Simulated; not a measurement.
# Geometry relaxation, with input and output: TaN

- system: TaN (8 atoms in the cell)
- method: DFT PBE, scalar-relativistic, plane waves, PAW, no spin polarisation

The structure derives from an entry of the Crystallography Open Database. It belongs to a series of runs on one base structure; here: film's bulk on the substrate's plane, third vector and atoms relaxed. Figures and captions count atoms from 1; the log counts them from 0 in places.

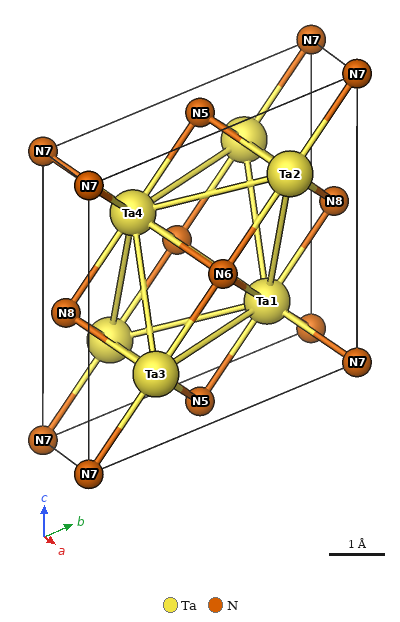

Figure 1. The structure as given in the input (ball-and-stick view of the reduced cell, seen slightly off an axis; atoms are numbered from 1 in the order of the input). Near neighbours in the crystal (not all of them lie inside the picture): Ta has 6 N at 2.21 Å and 12 Ta at 3.12 Å; N has 6 Ta at 2.21 Å.

## Key numbers

| quantity | value |
| --- | --- |
| outcome | converged |
| space group (tolerance 0.01 Å) | Fm-3m (225) |
| electrons treated | 72 |
| free energy | −41271.6805 eV |
| Fermi energy | 21.399 eV |
| gap on the k-point mesh | none (metallic) |
| pressure | 0.49 GPa |
| final volume | 86.05 Å³ |
| largest force (length of the vector) at the end | under 0.001 eV/Å |
| final cell | a = 6.243 Å, b = 6.243 Å, c = 3.119 Å, α = 60.06°, β = 119.94°, γ = 120.00° |
| hardware | 4 threads of AMD EPYC (Zen 3), 192 GiB of memory available, shared host |
| wall time | 49 s (CPU time 3.1 min) |
| peak memory | 0.72 GiB |

## Remarks

Spin–orbit coupling is left out, which matters for Ta.

## Input
```yaml
crystal:
  lattice:
    - [6.2432735681, 0.0, 0.0]
    - [-3.121636784, 5.4068335127, 0.0]
    - [-1.560818392, 0.9011389188, 2.5521201401]
  atoms:
    - { symbol: Ta, position: [0.25, 0.25, 0.5] }
    - { symbol: Ta, position: [0.75, 0.25, 0.5] }
    - { symbol: Ta, position: [0.25, 0.75, 0.5] }
    - { symbol: Ta, position: [0.75, 0.75, 0.5] }
    - { symbol: "N", position: [0.0, 0.5, 0.0] }
    - { symbol: "N", position: [0.5, 0.5, 0.0] }
    - { symbol: "N", position: [0.0, 0.0, 0.0] }
    - { symbol: "N", position: [0.5, 0.0, 0.0] }
basis:
  ecutwfc: 420
kpoints:
  mp_grid: { grid: [6, 6, 13] }
hamiltonian:
  xc: pbe
scf:
  occupations: { method: gaussian, width: 0.1 }
output:
  forces: true
  stress: true
  eigenvalues: true
relax:
  adjacent_minimum: "off"
  f_tol: 0.01
  max_steps: 50
  cell: { fix: [a, b, gamma], stress_tol: 0.1 }
```

Run as:
```bash
dft run input.yaml --threads 4 --pin off --max-ram 10240MiB --backend cpu --events-out ev --progress --plain --runs-dir out
```

## What the program printed
```
Engine: dft, x86_64-unknown-linux-gnu
Pseudopotentials: kind: paw
Pseudopotential: Ta, paw, valence charge 13, recommended cutoff 420 eV (normal), Ta.paw
Pseudopotential: N, paw, valence charge 5, recommended cutoff 420 eV (normal), N.paw
Functional definition: PBE
  parameter kappa = 0.804
  parameter beta = 0.06672455060314922
  exchange = pbe_x(kappa = kappa, mu = beta*pi^2/3)
  correlation = pbe_c(beta = beta)
Crystal: 8 atoms, lattice volume = 86.150 Å³
Basis set: ecut = 420 eV, 1675 PW (Γ), exchange–correlation on 90×90×48 points (8 copies of the dense FFT grid, shifted against one another)
Bands: 44, of which v1, the nominal top of the filled ones, is band 36 counted from 1 (35 counted from 0)
Symmetry: 16 space group operations
Space group: R-3m (ITA 166), of the structure as read, at distance tolerance 4.4e-5 Å
k-points: 139 of 468
Non-local potential: Ta, projectors of the file, l = 0: 3, l = 1: 2, l = 2: 2, l = 3: 1
Non-local potential: N, projectors of the file, l = 0: 2, l = 1: 2, l = 2: 1
PAW form: soft (Blöchl's): semilocal exchange-correlation on the pseudo side does not see the compensation charge
PAW one-centre angular grid: Ta, 590 points (default); XC on 64 Gauss nodes
PAW one-centre angular grid: N, 110 points (default); XC on 64 Gauss nodes
Initial density: superposition of atomic densities (neutral atoms: chi_scale 0, normalization atom), corrected by the library's trained network
Initial wavefunctions: pseudopotential atomic-orbital guess
Functional: x = pbe(κ = 0.804, μ = 0.2195149727645171), c = pbe(β = 0.06672455060314922)
SCF iter   1: F=—  HF=-41271.680048 eV  |F-HF|=—  |Δ(HF+E_count)|=         —  Δρ=1.84e-3  dr2=1.42e-3  ethr=1.77e-3  ⟨swp⟩=5.4  Hψ=23258  notcnv=0
preconditioner: auto → Kerker (q_TF=auto, 2.648 Å⁻¹)  [metal: Δε(μ)=0.003 eV  Ē_g=9.551 eV  σ=0.100 eV  W_gap=0.02  n_scr=30 (ndim 8)  ℏωp=25.3 eV  f_vac=0.000  D(μ)=3.35/eV (n_scr^D=30)]
SCF iter   2: F=—  HF=-41271.679577 eV  |F-HF|=—  |Δ(HF+E_count)|=   4.71e-4  Δρ=1.01e-3  dr2=2.63e-4  ethr=1.98e-6  ⟨swp⟩=2.0  Hψ=12255  notcnv=0
SCF iter   3: F=—  HF=-41271.680009 eV  |F-HF|=—  |Δ(HF+E_count)|=   4.32e-4  Δρ=4.24e-4  dr2=6.74e-5  ethr=3.66e-7  ⟨swp⟩=2.0  Hψ=8629  notcnv=0
SCF iter   4: F=—  HF=-41271.680058 eV  |F-HF|=—  |Δ(HF+E_count)|=   4.90e-5  Δρ=5.69e-5  dr2=2.15e-6  ethr=9.36e-8  ⟨swp⟩=2.0  Hψ=8196  notcnv=0
iter 5 did not close the SCF: its close was put off for the readings that it lacked (scf_convergence_deferred on its scf_iter line)
SCF iter   5: F=-41271.680059 eV  HF=-41271.680059 eV  |F-HF|=5.03e-9  |Δ(HF+E_count)|=   5.79e-7  Δρ=9.50e-6  dr2=4.45e-8  ethr=2.99e-9  ⟨swp⟩=2.0  Hψ=8541  notcnv=0
SCF iter   6: F=-41271.680059 eV  HF=-41271.680059 eV  |F-HF|=7.35e-10  |Δ(HF+E_count)|=   2.14e-8  Δρ=2.13e-6  dr2=2.23e-9  ethr=6.18e-11  ⟨swp⟩=6.2  Hψ=23576  notcnv=0
SCF 1 converged in 6 iterations: F = -41271.680059 eV  dr2 = 2.23e-9
  greatest PAW one-centre occupation: 0.999 electrons in one spin orbital (limit 2), on the Ta atom at site 3 (counted from 0), in its partial waves of l = 0
relax step   1: F+E_penalty+E_count = -41271.68005879 eV  Δ(F+E_penalty+E_count) = +0.000e0 eV  max|allowed force component| = 2.585e-26 eV/Å  Δτ_max = 0.0000 Å  P = +0.101 GPa  Ω = 86.150 Å³  fix = [a, b, gamma]  reactions: a +0.401, b +0.401 GPa; gamma -0.394 GPa/rad  (6 SCF iters, dr2 threshold 1.00e-7 eV, accepted)
Crystal: 8 atoms, lattice volume = 86.010 Å³
Initial density: handed on by an earlier stage of this run
Initial wavefunctions: those handed on with the density
iter 1 solved again at ethr=1.79e-7 eV; its pass at ethr=3.10e-3 eV (dr2=1.29e-4 eV) is discarded
SCF iter   1: F=—  HF=-41271.680878 eV  |F-HF|=—  |Δ(HF+E_count)|=         —  Δρ=4.75e-4  dr2=1.62e-4  ethr=1.79e-7  ⟨swp⟩=3.1  Hψ=28661  notcnv=0
preconditioner: auto → Kerker (q_TF=auto, 2.649 Å⁻¹)  [metal: Δε(μ)=0.012 eV  Ē_g=9.569 eV  σ=0.100 eV  W_gap=0.07  n_scr=30 (ndim 8)  ℏωp=25.3 eV  f_vac=0.000  D(μ)=3.30/eV (n_scr^D=30)]
SCF iter   2: F=—  HF=-41271.680839 eV  |F-HF|=—  |Δ(HF+E_count)|=   3.95e-5  Δρ=2.33e-4  dr2=4.03e-5  ethr=1.79e-7  ⟨swp⟩=2.0  Hψ=8442  notcnv=0
SCF iter   3: F=—  HF=-41271.680825 eV  |F-HF|=—  |Δ(HF+E_count)|=   1.41e-5  Δρ=7.58e-5  dr2=5.52e-6  ethr=5.59e-8  ⟨swp⟩=2.6  Hψ=9150  notcnv=0
SCF iter   4: F=-41271.680823 eV  HF=-41271.680823 eV  |F-HF|=8.34e-9  |Δ(HF+E_count)|=   1.85e-6  Δρ=1.84e-5  dr2=1.41e-7  ethr=1.11e-9  ⟨swp⟩=4.4  Hψ=25310  notcnv=0
SCF 2 converged in 4 iterations: F = -41271.680823 eV  dr2 = 1.41e-7
relax step   2: F+E_penalty+E_count = -41271.68082272 eV  Δ(F+E_penalty+E_count) = -7.639e-4 eV  max|allowed force component| = 9.047e-26 eV/Å  Δτ_max = 0.0000 Å  P = +0.648 GPa  Ω = 86.010 Å³  energy of the carried Pulay correction = +4.357e-4 eV  fix = [a, b, gamma]  reactions: a +0.875, b +0.875 GPa; gamma -0.912 GPa/rad  (4 SCF iters, dr2 threshold 8.00e-7 eV, accepted)
Crystal: 8 atoms, lattice volume = 86.049 Å³
iter 1 solved again at ethr=8.58e-9 eV; its pass at ethr=3.10e-3 eV (dr2=6.18e-6 eV) is discarded
SCF iter   1: F=—  HF=-41271.680729 eV  |F-HF|=—  |Δ(HF+E_count)|=         —  Δρ=9.50e-5  dr2=6.98e-6  ethr=8.58e-9  ⟨swp⟩=3.1  Hψ=28863  notcnv=0
preconditioner: auto → Kerker (q_TF=auto, 2.648 Å⁻¹)  [metal: Δε(μ)=0.011 eV  Ē_g=9.564 eV  σ=0.100 eV  W_gap=0.06  n_scr=30 (ndim 8)  ℏωp=25.3 eV  f_vac=0.000  D(μ)=3.32/eV (n_scr^D=30)]
SCF iter   2: F=—  HF=-41271.680728 eV  |F-HF|=—  |Δ(HF+E_count)|=   7.79e-7  Δρ=3.68e-5  dr2=9.82e-7  ethr=8.58e-9  ⟨swp⟩=2.0  Hψ=8697  notcnv=0
SCF iter   3: F=—  HF=-41271.680728 eV  |F-HF|=—  |Δ(HF+E_count)|=   2.29e-7  Δρ=1.53e-5  dr2=1.99e-7  ethr=1.36e-9  ⟨swp⟩=2.1  Hψ=7288  notcnv=0
SCF iter   4: F=-41271.680728 eV  HF=-41271.680728 eV  |F-HF|=5.82e-10  |Δ(HF+E_count)|=   5.94e-8  Δρ=2.50e-6  dr2=3.70e-9  ethr=1.31e-10  ⟨swp⟩=4.6  Hψ=19775  notcnv=0
SCF 3 converged in 4 iterations: F = -41271.680728 eV  dr2 = 3.70e-9
relax step   3: F+E_penalty+E_count = -41271.68072794 eV  Δ(F+E_penalty+E_count) = +9.478e-5 eV  max|allowed force component| = 7.271e-27 eV/Å  Δτ_max = 0.0000 Å  P = +0.498 GPa  Ω = 86.049 Å³  energy of the carried Pulay correction = +3.164e-4 eV  fix = [a, b, gamma]  reactions: a +0.742, b +0.742 GPa; gamma -0.833 GPa/rad  (4 SCF iters, dr2 threshold 9.44e-8 eV, accepted)
Initial wavefunctions: pseudopotential atomic-orbital guess (no wavefunctions were taken with the density)
iter 1 solved again at ethr=2.88e-8 eV; its pass at ethr=3.10e-3 eV (dr2=2.08e-5 eV) is discarded
SCF iter   1: F=—  HF=-41271.680467 eV  |F-HF|=—  |Δ(HF+E_count)|=         —  Δρ=9.33e-6  dr2=1.25e-8  ethr=2.88e-8  ⟨swp⟩=3.8  Hψ=41595  notcnv=0
SCF iter   2: F=—  HF=-41271.680467 eV  |F-HF|=—  |Δ(HF+E_count)|=   4.68e-7  Δρ=5.04e-6  dr2=3.94e-9  ethr=1.73e-11  ⟨swp⟩=2.9  Hψ=11662  notcnv=0
iter 3 did not close the SCF: its close was put off for the readings that it lacked (scf_convergence_deferred on its scf_iter line)
SCF iter   3: F=-41271.680467 eV  HF=-41271.680467 eV  |F-HF|=5.09e-11  |Δ(HF+E_count)|=   7.40e-9  Δρ=5.65e-7  dr2=2.04e-10  ethr=5.47e-12  ⟨swp⟩=2.0  Hψ=8843  notcnv=0
iter 4 did not close the SCF: its close was put off for the readings that it lacked (scf_convergence_deferred on its scf_iter line)
SCF iter   4: F=-41271.680467 eV  HF=-41271.680467 eV  |F-HF|=7.28e-12  |Δ(HF+E_count)|=  1.46e-11  Δρ=1.58e-7  dr2=2.09e-11  ethr=1.00e-12  ⟨swp⟩=1.0  Hψ=6116  notcnv=0
iter 5 did not close the SCF: its close was put off for the readings that it lacked (scf_convergence_deferred on its scf_iter line)
SCF iter   5: F=-41271.680467 eV  HF=-41271.680467 eV  |F-HF|=0.00e0  |Δ(HF+E_count)|=  7.28e-12  Δρ=5.52e-8  dr2=1.81e-12  ethr=1.00e-12  ⟨swp⟩=1.0  Hψ=6116  notcnv=0
iter 6 did not close the SCF: its close was put off for the readings that it lacked (scf_convergence_deferred on its scf_iter line)
SCF iter   6: F=-41271.680467 eV  HF=-41271.680467 eV  |F-HF|=0.00e0  |Δ(HF+E_count)|=  1.46e-11  Δρ=2.13e-8  dr2=3.24e-13  ethr=1.00e-12  ⟨swp⟩=1.0  Hψ=6116  notcnv=0
SCF iter   7: F=-41271.680467 eV  HF=-41271.680467 eV  |F-HF|=0.00e0  |Δ(HF+E_count)|=    0.00e0  Δρ=1.93e-9  dr2=2.66e-15  ethr=1.00e-12  ⟨swp⟩=2.2  Hψ=13996  notcnv=0
SCF 4 converged in 7 iterations: F = -41271.680467 eV  dr2 = 2.66e-15
relax step   4: F+E_penalty+E_count = -41271.68046710 eV  Δ(F+E_penalty+E_count) = +2.608e-4 eV  max|allowed force component| = 1.060e-27 eV/Å  Δτ_max = 0.0000 Å  P = +0.493 GPa  Ω = 86.049 Å³  fix = [a, b, gamma]  reactions: a +0.739, b +0.739 GPa; gamma -0.832 GPa/rad  stress off target by 1.53e-2 GPa on what of the cell is left free  SCF on the basis re-selected at this cell (its energy is not comparable with the rows above)  (7 SCF iters)
```

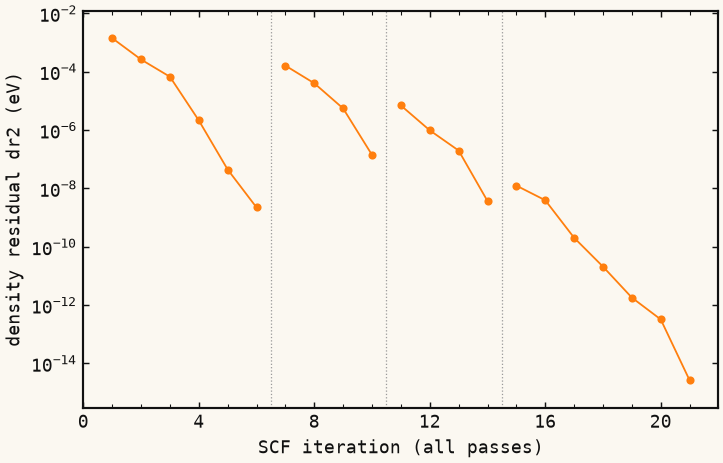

Figure 2. Convergence of the self-consistent field: density residual dr2 against the SCF iteration. The dotted lines part the SCF passes of the relaxation: geometry steps, rejected trials and re-solves on a re-selected basis. The passes take 6, 4, 4 and 7 iterations.

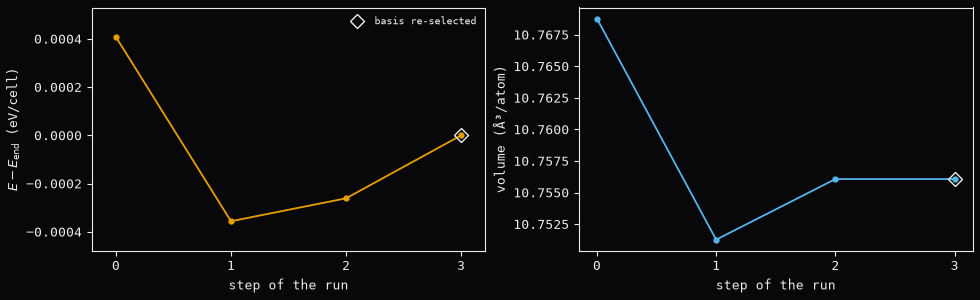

Figure 3. Progress of the relaxation, step by step (the first geometry is step 0 here and step 1 in the log). The atoms keep their places relative to the cell (all moves are under 0.005 Å). The energy falls by 0.7 meV per cell of the calculation in 2 geometry steps. All forces vanish by symmetry, so only the cell relaxes. Pressure: 0.10 GPa at the start and 0.49 GPa at the end. A last SCF at the same geometry on a re-selected plane-wave basis shifts the energy by +0.3 meV per cell of the calculation.

```
basis re-selected at this cell: Δ(F+E_penalty+E_count) = +2.608e-4 eV, ΔP = -0.006 GPa vs the last step (what re-selecting the basis moved, of the pressure what is left beyond the Pulay correction that the steps carried, after the strain that the cell walked since its last selection, with what the two solves' SCF thresholds leave and, on support functions, any second-order correction that the steps lacked; it is no measure of the basis error at this ecutwfc). This SCF's stress stands 1.53e-2 GPa from its target on what of the cell is left free (relax.cell.stress_tol is 1.00e-1 GPa) and its largest allowed force component is 1.06e-27 eV/Å (relax.f_tol is 1.00e-2 eV/Å): within both
SCF converged after 7 iterations
Free energy (F): -41271.680467 eV
Harris-Foulkes:  -41271.680467 eV  (|F-HF|=0.00e0)
Internal energy: -41271.663855 eV  (E = F + TS)
E sigma→0 (E₀):  -41271.672161 eV
Entropy (-TS):   -0.016612 eV (-2.077 meV/atom)
Fermi energy:    21.399351 eV
--- Per-component energies (eV) ---
  E_band       = -194.283371
  E_kinetic    = 2002.081460
  E_local      = -2364.226677  (includes V_loc(G=0)·N_el)
  E_nonlocal   = 239.375135
  E_hartree    = 794.400457
  E_xc         = -1119.968101
  E_vxc        = -1129.879911  (∫ρ·V_xc dr)
  E_paw        = -34096.969731  (= ΣΔE_a)
  E_vpaw       = -530.434914  (= ΣTr[D̂ρ^β])
  E_aug_tail   = 0.000619  (compensation charges beyond the density's cutoff)
  E_ewald      = -6726.357019
  E_smearing   = -0.016612  (= −TS)
  E_closure    = -0.000000  (closes the sum)
  Σ components = -41271.680467   (vs F -41271.680467, Δ=0.00e0)
--- Forces (eV/Å), atoms counted from 1 ---
  atom   1  Ta     0.00000000    -0.00000000     0.00000000
  atom   2  Ta     0.00000000    -0.00000000     0.00000000
  atom   3  Ta     0.00000000    -0.00000000     0.00000000
  atom   4  Ta     0.00000000    -0.00000000     0.00000000
  atom   5  N      0.00000000     0.00000000     0.00000000
  atom   6  N     -0.00000000    -0.00000000     0.00000000
  atom   7  N     -0.00000000    -0.00000000     0.00000000
  atom   8  N     -0.00000000    -0.00000000     0.00000000
  max |Σ_I F_I| component: 4.44e-27 eV/Å
--- Stress (GPa, compression-positive) ---
        0.563914       0.303639       0.013440
        0.303639       0.914526      -0.007760
        0.013440      -0.007760      -0.000161
  P = ⅓ Tr σ = 0.4928 GPa (4.928 kbar)
--- Band table (eV; the first three rows and the last of 139) ---
  k-point 0: bands = ["-48.0481", "-47.9949", "-47.9949", "-47.9775", "-15.1204", "-15.1204", "-14.9991", "-14.5725", "-14.5700", "-14.3812", "-14.3812", "-14.3768", "-14.3768", "-14.3025", "-14.3005", "-14.2985", "2.6844", "3.9096", "5.6158", "5.6158", "11.1608", "11.1608", "13.9329", "13.9329", "13.9424", "13.9424", "14.7972", "16.0584", "16.8222", "16.8284", "17.6353", "17.6408", "17.6453", "19.3615", "19.3696", "19.3823", "21.5057", "21.5247", "22.8394", "23.3034", "23.3034", "23.3124", "23.3124", "23.3891"]
  k-point 1: bands = ["-48.0451", "-47.9938", "-47.9938", "-47.9784", "-15.0984", "-15.0984", "-14.9802", "-14.5874", "-14.5617", "-14.4064", "-14.4064", "-14.3915", "-14.3915", "-14.3504", "-14.3058", "-14.3050", "2.8228", "3.9949", "5.4992", "5.4992", "11.3676", "11.3676", "14.0012", "14.0012", "14.0640", "14.0640", "14.6520", "15.6483", "16.5830", "16.9223", "17.1649", "17.1653", "17.2348", "19.5930", "19.5967", "19.6669", "22.0667", "22.0865", "22.4909", "22.4909", "23.2743", "23.3838", "23.3838", "23.4210"]
  k-point 2: bands = ["-48.0367", "-47.9910", "-47.9910", "-47.9811", "-15.0396", "-15.0396", "-14.9418", "-14.6202", "-14.5315", "-14.4875", "-14.4817", "-14.4817", "-14.4229", "-14.4229", "-14.3187", "-14.3175", "3.2159", "4.2368", "5.1934", "5.1934", "11.9484", "11.9484", "14.1512", "14.1803", "14.1803", "14.4259", "14.4259", "15.0262", "15.5817", "15.9997", "16.2704", "16.2722", "18.0400", "20.0611", "20.1056", "20.1128", "21.1042", "21.1042", "23.3474", "23.3694", "23.5704", "23.5704", "23.5944", "23.5944"]
  k-point 138: bands = ["-47.9993", "-47.9908", "-47.9773", "-47.9773", "-14.9011", "-14.8700", "-14.8163", "-14.8163", "-14.7649", "-14.7649", "-14.6521", "-14.5896", "-14.5896", "-14.5692", "-14.3972", "-14.3644", "4.5555", "4.5555", "4.7924", "4.9777", "12.3630", "12.5060", "14.0023", "14.0023", "14.2980", "14.3116", "14.6826", "14.6826", "14.7323", "14.7475", "14.7475", "14.9474", "20.8179", "20.8179", "21.5484", "21.6737", "21.6737", "21.7566", "22.2081", "22.3059", "22.7527", "23.3208", "24.1312", "24.6309"]
--- Relaxed structure (3 steps of the walk, 3 accepted, 1 SCFs on fresh bases) ---
  F+E_penalty+E_count = -41271.68046710 eV   max|allowed force component| = 1.060e-27 eV/Å   (the final SCF, on the basis selected at the relaxed cell)
  cell:  # Å, volume = 86.0486 Å³
    - [6.243271834881242, 1.0006348350774769e-6, 0.004652040682704329]
    - [-3.1216350508154544, 5.406832512085288, -0.004652040710551635]
    - [-1.5589161569721672, 0.9000406628946692, 2.5475600232713607]
  atoms:
    - { symbol: Ta, position: [0.24999999999999997, 0.24999999999999994, 0.5] }
    - { symbol: Ta, position: [0.7500000000000001, 0.24999999999999992, 0.49999999999999994] }
    - { symbol: Ta, position: [0.2499999999999999, 0.75, 0.4999999999999999] }
    - { symbol: Ta, position: [0.75, 0.7499999999999998, 0.5] }
    - { symbol: N, position: [-4.4208343583096443e-17, 0.49999999999999994, 0.0] }
    - { symbol: N, position: [0.5, 0.5, -8.200033424769026e-20] }
    - { symbol: N, position: [-1.6450629089975756e-36, -2.656389447280556e-37, -5.0849712868909694e-36] }
    - { symbol: N, position: [0.5, -2.710505431213761e-20, 2.168404344971009e-19] }
```

## Trajectory as extended XYZ (Å, eV, eV/Å), 4 frames, from step=1 to step=4
```
8
Lattice="6.2433 0.0000 0.0000 -3.1216 5.4068 0.0000 -1.5608 0.9011 2.5521" Properties=species:S:1:pos:R:3:forces:R:3 step=1 energy=-41271.68006 pressure_GPa=0.10
Ta    0.0000    1.8023    1.2761    0.0000   0.0000   0.0000
Ta    3.1216    1.8023    1.2761    0.0000   0.0000   0.0000
Ta   -1.5608    4.5057    1.2761    0.0000   0.0000   0.0000
Ta    1.5608    4.5057    1.2761    0.0000   0.0000   0.0000
N    -1.5608    2.7034    0.0000    0.0000   0.0000   0.0000
N     1.5608    2.7034    0.0000    0.0000   0.0000   0.0000
N     0.0000    0.0000    0.0000    0.0000   0.0000   0.0000
N     3.1216    0.0000    0.0000    0.0000   0.0000   0.0000
8
Lattice="6.2433 0.0000 0.0047 -3.1216 5.4068 -0.0047 -1.5589 0.9000 2.5464" Properties=species:S:1:pos:R:3:forces:R:3 step=2 energy=-41271.68082 pressure_GPa=0.65
Ta    0.0010    1.8017    1.2732    0.0000   0.0000   0.0000
Ta    3.1226    1.8017    1.2755    0.0000   0.0000   0.0000
Ta   -1.5599    4.5051    1.2709    0.0000   0.0000   0.0000
Ta    1.5618    4.5051    1.2732    0.0000   0.0000   0.0000
N    -1.5608    2.7034   -0.0023    0.0000   0.0000   0.0000
N     1.5608    2.7034    0.0000    0.0000   0.0000   0.0000
N     0.0000    0.0000    0.0000    0.0000   0.0000   0.0000
N     3.1216    0.0000    0.0023    0.0000   0.0000   0.0000
8
Lattice="6.2433 0.0000 0.0047 -3.1216 5.4068 -0.0047 -1.5589 0.9000 2.5476" Properties=species:S:1:pos:R:3:forces:R:3 step=3 energy=-41271.68073 pressure_GPa=0.50
Ta    0.0010    1.8017    1.2738    0.0000   0.0000   0.0000
Ta    3.1226    1.8017    1.2761    0.0000   0.0000   0.0000
Ta   -1.5599    4.5051    1.2715    0.0000   0.0000   0.0000
Ta    1.5618    4.5051    1.2738    0.0000   0.0000   0.0000
N    -1.5608    2.7034   -0.0023    0.0000   0.0000   0.0000
N     1.5608    2.7034    0.0000    0.0000   0.0000   0.0000
N     0.0000    0.0000    0.0000    0.0000   0.0000   0.0000
N     3.1216    0.0000    0.0023    0.0000   0.0000   0.0000
8
Lattice="6.2433 0.0000 0.0047 -3.1216 5.4068 -0.0047 -1.5589 0.9000 2.5476" Properties=species:S:1:pos:R:3:forces:R:3 step=4 energy=-41271.68047 pressure_GPa=0.49
Ta    0.0010    1.8017    1.2738    0.0000   0.0000   0.0000
Ta    3.1226    1.8017    1.2761    0.0000   0.0000   0.0000
Ta   -1.5599    4.5051    1.2715    0.0000   0.0000   0.0000
Ta    1.5618    4.5051    1.2738    0.0000   0.0000   0.0000
N    -1.5608    2.7034   -0.0023    0.0000   0.0000   0.0000
N     1.5608    2.7034    0.0000    0.0000   0.0000   0.0000
N     0.0000    0.0000    0.0000    0.0000   0.0000   0.0000
N     3.1216    0.0000    0.0023    0.0000   0.0000   0.0000
```
